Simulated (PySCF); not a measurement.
**CuH: electronic excitations at several levels of theory**

How much do the electronic excitations of CuH (`[CuH]`) depend on the level of theory, and what does each level cost?

Programs: PySCF 2.14.0, with density-fitted response routines of our own. Each step states its level of theory. These are calculated values for one molecule in the gas phase, unless marked as measured. Atoms count from 0, in the outputs and in this text.

**What was measured.**

Huber, Herzberg, Constants of Diatomic Molecules, NIST Chemistry WebBook reports, for the gas: excitation to A 1Sigma+ 2.9055 eV; excitation to B 3Pi0+ 3.2758 eV.

The runs below are set against these values where they give the same quantity.

## (1) The starting structure

2 atoms, charge 0, multiplicity 1; geometry from: GFN2-xTB.

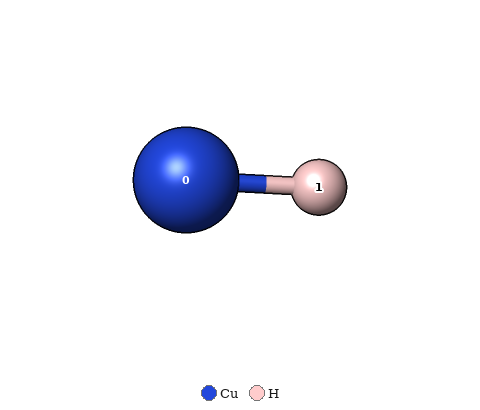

The starting geometry (copper blue, hydrogen pink), atoms numbered; sticks join atoms by distance.

## (2) Relaxing the molecule at PBE0-D3(BJ)/def2-SVP

Job settings and geometry (Å):

```
{"job": {"xc": "PBE0", "basis": "def2-SVP", "d3": "d3bj", "grid": 1, "kind": "geom"}, "charge": 0, "multiplicity": 1}
Cu     0.715590    -0.005780    -0.005690
H     -0.710070     0.008320    -0.022610
```

The log of the run:

```text
step   0  E = -1640.58658020  max force = 0.013523
step   1  E = -1640.58714237  max force = 0.003857
step   2  E = -1640.58719774  max force = 0.000409
step   3  E = -1640.58719839  max force = 0.000014
optimisation converged
```

It took 1.3 s on 1 thread, shared host.

Step by step:

```csv
step,energy from step 0 (eV),largest force component (eV/Å)
0,0.0000,0.6954
1,-0.0153,0.1983
2,-0.0168,0.0210
3,-0.0168,0.0007
```

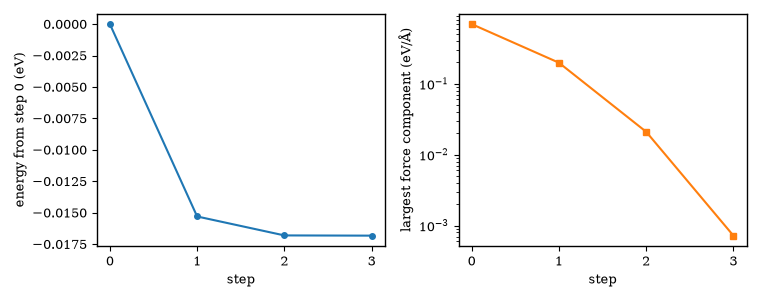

Energy and force, step by step.

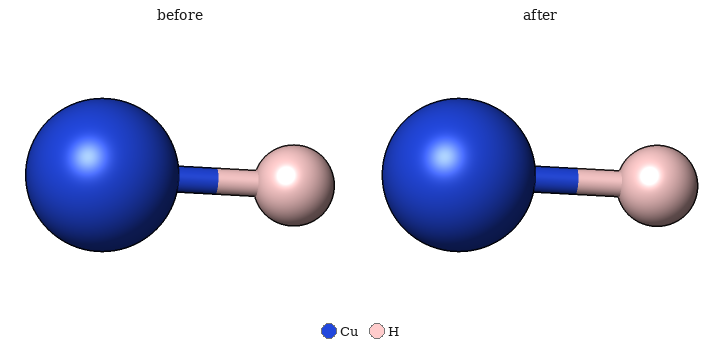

The geometry before (left) and after (right).

The bond:

```csv
bond,before (Å),after (Å),change (Å)
Cu0–H1,1.426,1.476,+0.050
```

The next job starts from the end point, and lists it.

```csv
at the end point,value
point group (found at 0.08 Å tolerance),C∞v
"rotational constants (GHz, main isotopes)","233.8, 233.8"
dipole moment (D),2.77
```

## (3) Excited states and response: PBE0/aug-cc-pVDZ

Job settings and geometry (Å):

```
{"job": {"kind": "uv", "xc": "PBE0", "basis": "aug-cc-pVDZ"}, "charge": 0, "multiplicity": 1}
Cu     0.740721    -0.006013    -0.005410
H     -0.735201     0.008553    -0.022890
```

Method: TDDFT PBE0/aug-cc-pVDZ, vertical, gas phase, core orbitals frozen in the response.

The log of the run:

```text
coarse grid: 9912 points
cycle   1  E = -1640.1379915461  dE =  3.039e-01  |g| = 2.863e+00  |ddm| = 2.695e+00
cycle   2  E = -1638.3101485415  dE =  1.828e+00  |g| = 5.398e+00  |ddm| = 5.675e+00
cycle   3  E = -1640.8366417787  dE = -2.526e+00  |g| = 5.848e-01  |ddm| = 4.569e+00
cycle   4  E = -1640.8752650107  dE = -3.862e-02  |g| = 1.158e-01  |ddm| = 5.491e-01
cycle   5  E = -1640.8766972635  dE = -1.432e-03  |g| = 2.222e-02  |ddm| = 9.763e-02
cycle   6  E = -1640.8768060489  dE = -1.088e-04  |g| = 7.217e-03  |ddm| = 3.192e-02
cycle   7  E = -1640.8768145540  dE = -8.505e-06  |g| = 3.352e-03  |ddm| = 1.254e-02
cycle   8  E = -1640.8768161202  dE = -1.566e-06  |g| = 8.917e-04  |ddm| = 3.937e-03
final grid: 18416 points
cycle   9  E = -1640.8768032406  dE =  4.582e-07  |g| = 2.563e-03  |ddm| = 1.927e-03
cycle  10  E = -1640.8767990763  dE =  4.164e-06  |g| = 7.542e-03  |ddm| = 5.702e-03
cycle  11  E = -1640.8768038092  dE = -4.733e-06  |g| = 8.601e-05  |ddm| = 4.162e-03
cycle  12  E = -1640.8768038105  dE = -1.306e-09  |g| = 3.041e-05  |ddm| = 1.254e-04
cycle  13  E = -1640.8768038108  dE = -3.022e-10  |g| = 4.503e-06  |ddm| = 7.464e-05
converged SCF energy = -1640.8768038108

Static polarisability (au): isotropic 33.004, principal 31.508 31.508 35.996

Singlet excitations
state   eV       nm        f      main configurations
  1   3.0834    402.1   0.04002   H->L 0.93
  2   3.5090    353.3   0.00000   H-2->L 0.98
  3   3.5090    353.3   0.00000   H-1->L 0.98
  4   3.6634    338.4   0.00171   H-4->L 0.96
  5   3.6634    338.4   0.00171   H-3->L 0.96
  6   5.3113    233.4   0.17871   H->L+1 0.53, H->L+2 0.36
  7   5.3113    233.4   0.17871   H->L+2 0.53, H->L+1 0.36
  8   5.8645    211.4   0.00000   H-1->L+2 0.45, H-2->L+1 0.45
  9   5.8645    211.4   0.00000   H-2->L+2 0.45, H-1->L+1 0.45
 10   6.0277    205.7   0.00880   H-5->L 0.27, H-4->L+2 0.23, H-3->L+1 0.23

Triplet excitations (Tamm-Dancoff, eV): 2.2642 3.2285 3.2285 3.2818
```

Run time: 1.1 s. Hardware: 1 thread, shared host.

The orbitals next to the gap, with their largest atomic shares:

```csv
orbital,eV,atoms
HOMO−3,-7.97,Cu0 99 %
HOMO−2,-7.79,Cu0 100 %
HOMO−1,-7.79,Cu0 100 %
HOMO,-6.62,"Cu0 72 %, H1 28 %"
LUMO,-1.96,"Cu0 89 %, H1 11 %"
LUMO+1,-0.16,"Cu0 96 %, H1 4 %"
LUMO+2,-0.16,"Cu0 96 %, H1 4 %"
```

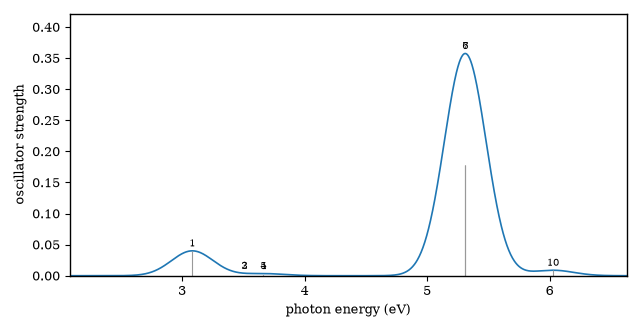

Absorption spectrum from the 10 singlet states computed; above the last one it falls off for lack of states. Lines are broadened to a width of 0.40 eV (Gaussian).

Ground-state properties from the same run:

```csv
property,computed
dipole moment (D),2.79
polarisability (Å³),4.89
HOMO–LUMO gap (eV),4.66
−ε(HOMO) (eV),6.62
```

Measured excitation energies, for comparison:

```csv
state,eV,kind
A 1Sigma+,2.91,"Te (adiabatic, minimum to minimum, no zero-point energy)"
B 3Pi0+,3.28,"Te (adiabatic, minimum to minimum, no zero-point energy)"
```

Sources: gas; Huber, Herzberg, Constants of Diatomic Molecules, NIST Chemistry WebBook.

## (4) TDDFT and polarisability: PBE0/aug-cc-pVTZ

Job settings and geometry (Å):

```
{"job": {"kind": "uv", "xc": "PBE0", "basis": "aug-cc-pVTZ"}, "charge": 0, "multiplicity": 1}
Cu     0.740721    -0.006013    -0.005410
H     -0.735201     0.008553    -0.022890
```

With the program's defaults for keys left out, this is: TDDFT PBE0/aug-cc-pVTZ, vertical, gas phase, core orbitals frozen in the response.

The log of the run:

```text
coarse grid: 9912 points
cycle   1  E = -1639.9400881206  dE =  4.939e-01  |g| = 3.407e+00  |ddm| = 2.273e+00
cycle   2  E = -1637.6465338577  dE =  2.294e+00  |g| = 6.882e+00  |ddm| = 4.069e+00
cycle   3  E = -1640.7594227688  dE = -3.113e+00  |g| = 1.144e+00  |ddm| = 3.316e+00
cycle   4  E = -1640.8802289413  dE = -1.208e-01  |g| = 1.592e-01  |ddm| = 6.679e-01
cycle   5  E = -1640.8823500186  dE = -2.121e-03  |g| = 4.120e-02  |ddm| = 1.456e-01
cycle   6  E = -1640.8826831178  dE = -3.331e-04  |g| = 6.287e-03  |ddm| = 6.116e-02
cycle   7  E = -1640.8826929871  dE = -9.869e-06  |g| = 4.329e-03  |ddm| = 1.522e-02
cycle   8  E = -1640.8826953708  dE = -2.384e-06  |g| = 1.465e-03  |ddm| = 5.066e-03
final grid: 18416 points
cycle   9  E = -1640.8826813175  dE =  1.104e-06  |g| = 4.275e-03  |ddm| = 2.136e-03
cycle  10  E = -1640.8826711496  dE =  1.017e-05  |g| = 1.268e-02  |ddm| = 6.276e-03
cycle  11  E = -1640.8826826857  dE = -1.154e-05  |g| = 1.566e-04  |ddm| = 4.452e-03
cycle  12  E = -1640.8826826891  dE = -3.414e-09  |g| = 3.653e-05  |ddm| = 1.706e-04
cycle  13  E = -1640.8826826897  dE = -5.971e-10  |g| = 1.138e-05  |ddm| = 1.295e-04
converged SCF energy = -1640.8826826897

Static polarisability (au): isotropic 33.106, principal 31.590 31.590 36.137

Singlet excitations
state   eV       nm        f      main configurations
  1   3.1170    397.8   0.04119   H->L 0.93
  2   3.5865    345.7   0.00000   H-1->L 0.98
  3   3.5865    345.7   0.00000   H-2->L 0.98
  4   3.7306    332.3   0.00167   H-4->L 0.61, H-3->L 0.36
  5   3.7306    332.3   0.00167   H-3->L 0.61, H-4->L 0.36
  6   5.3381    232.3   0.18459   H->L+1 0.90
  7   5.3381    232.3   0.18459   H->L+2 0.90
  8   5.9375    208.8   0.00000   H-1->L+2 0.28, H-2->L+1 0.28, H-1->L+1 0.17
  9   5.9375    208.8   0.00000   H-1->L+1 0.28, H-2->L+2 0.28, H-1->L+2 0.17
 10   6.0626    204.5   0.01037   H-5->L 0.28, H->L+3 0.21, H-3->L+1 0.19

Triplet excitations (Tamm-Dancoff, eV): 2.3008 3.3099 3.3099 3.3502
```

Wall time 2 s (1 thread, shared host).

In short: HOMO -6.63 eV, LUMO -1.94 eV; lowest singlet 3.12 eV.

## (5) Excited states and response: PBE0/def2-TZVPD

Job settings and geometry (Å):

```
{"job": {"kind": "uv", "xc": "PBE0", "basis": "def2-TZVPD"}, "charge": 0, "multiplicity": 1}
Cu     0.740721    -0.006013    -0.005410
H     -0.735201     0.008553    -0.022890
```

With the program's defaults for keys left out, this is: TDDFT PBE0/def2-TZVPD, vertical, gas phase, core orbitals frozen in the response.

The log of the run:

```text
coarse grid: 9912 points
cycle   1  E = -1639.9388217891  dE =  4.523e-01  |g| = 3.244e+00  |ddm| = 1.331e+00
cycle   2  E = -1637.9260022367  dE =  2.013e+00  |g| = 6.007e+00  |ddm| = 3.682e+00
cycle   3  E = -1640.7770886473  dE = -2.851e+00  |g| = 7.604e-01  |ddm| = 2.545e+00
cycle   4  E = -1640.8371675024  dE = -6.008e-02  |g| = 1.243e-01  |ddm| = 6.054e-01
cycle   5  E = -1640.8386735303  dE = -1.506e-03  |g| = 2.005e-02  |ddm| = 6.179e-02
cycle   6  E = -1640.8387698365  dE = -9.631e-05  |g| = 5.723e-03  |ddm| = 1.828e-02
cycle   7  E = -1640.8387775520  dE = -7.715e-06  |g| = 3.279e-03  |ddm| = 1.101e-02
cycle   8  E = -1640.8387790538  dE = -1.502e-06  |g| = 9.670e-04  |ddm| = 2.852e-03
final grid: 18416 points
cycle   9  E = -1640.8387887827  dE =  5.242e-07  |g| = 2.808e-03  |ddm| = 1.265e-03
cycle  10  E = -1640.8387841733  dE =  4.609e-06  |g| = 8.190e-03  |ddm| = 3.077e-03
cycle  11  E = -1640.8387894210  dE = -5.248e-06  |g| = 8.180e-05  |ddm| = 2.225e-03
cycle  12  E = -1640.8387894221  dE = -1.104e-09  |g| = 2.414e-05  |ddm| = 9.409e-05
cycle  13  E = -1640.8387894224  dE = -2.206e-10  |g| = 4.849e-06  |ddm| = 5.199e-05
converged SCF energy = -1640.8387894224

Static polarisability (au): isotropic 32.044, principal 30.191 30.191 35.749

Singlet excitations
state   eV       nm        f      main configurations
  1   3.1333    395.7   0.04307   H->L 0.92
  2   3.5956    344.8   0.00000   H-1->L 0.98
  3   3.5956    344.8   0.00000   H-2->L 0.98
  4   3.7576    330.0   0.00181   H-3->L 0.97
  5   3.7576    330.0   0.00181   H-4->L 0.97
  6   5.4384    228.0   0.18721   H->L+1 0.88
  7   5.4384    228.0   0.18721   H->L+2 0.88
  8   5.9966    206.8   0.00000   H-1->L+1 0.44, H-2->L+2 0.44
  9   5.9966    206.8   0.00000   H-1->L+2 0.44, H-2->L+1 0.44
 10   6.1606    201.3   0.01611   H-5->L 0.33, H-4->L+2 0.31, H-3->L+1 0.31

Triplet excitations (Tamm-Dancoff, eV): 2.2918 3.3265 3.3265 3.3849
```

Run time: 0.9 s. Hardware: 1 thread, shared host.

In short: HOMO -6.66 eV, LUMO -1.98 eV; lowest singlet 3.13 eV.

## (6) Comparing the runs: electronic excitations

Excitations and ground-state properties, with basis size and wall time:

```csv
run,lowest singlet (eV),brightest (eV),f,gap (eV),α (Å³),μ (D),functions,time
PBE0/aug-cc-pVDZ,3.08,5.31,0.179,4.66,4.89,2.79,68,1.1 s
PBE0/aug-cc-pVTZ,3.12,5.34,0.185,4.69,4.91,2.82,116,2 s
PBE0/def2-TZVPD,3.13,5.44,0.187,4.68,4.75,2.83,57,0.9 s
```

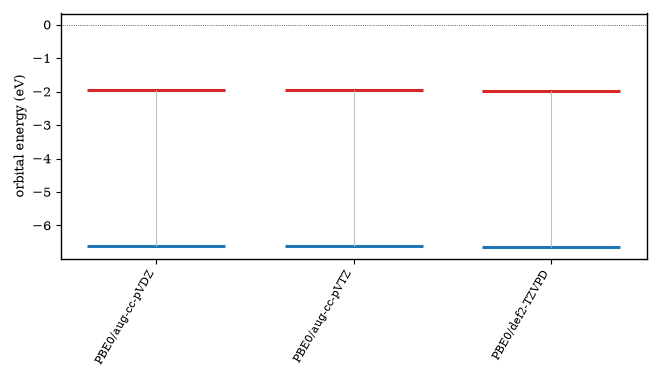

HOMO (blue) and LUMO (red) run by run.

## (7) Summary of results

| quantity | value |
| --- | --- |
| point group | C∞v |
| rotational constants (main isotopes) | 233.83, 233.83 GHz |
| lowest singlet (PBE0/aug-cc-pVDZ) | 3.08 eV (402 nm), f = 0.040 |
| brightest single state of those computed | state 6, 5.31 eV, f = 0.179 |
| lowest triplet | 2.26 eV |
| range of the lowest singlet | 3.08 to 3.13 eV |

In words: Single values in the summary come from the first run of each kind that ended normally (PBE0/aug-cc-pVDZ), which need not be the best level. Over 3 steps the energy fell by 0.017 eV; of the close pairs, Cu0–H1 changed most, 1.426 to 1.476 Å. The lowest computed singlet (3.08 eV, vertical) stands against 2.91 eV for the lowest singlet in the measured list, an adiabatic value that should lie below a vertical one; the two are paired by order alone, not by symmetry. The lowest computed triplet (2.26 eV) lies 1.01 eV from the lowest measured one (3.28 eV): they may be different states (doubly excited ones can't be computed here), or differ by the method's error or as vertical against adiabatic energies. The lowest singlet, at 3.08 eV, is HOMO→LUMO 0.93 and is weak; of the 10 states computed, the strongest absorption comes from states 6 to 7 together at 5.31 eV. State 1 absorbs in the visible (402 nm). The lowest triplet lies 0.82 eV below the lowest singlet (triplets in Tamm-Dancoff, singlets in full TDDFT). The lowest singlet runs from 3.08 eV (PBE0/aug-cc-pVDZ) to 3.13 eV (PBE0/def2-TZVPD), while the orbital gap spans 4.66 to 4.69 eV. The lowest state need not be the same one in every run.
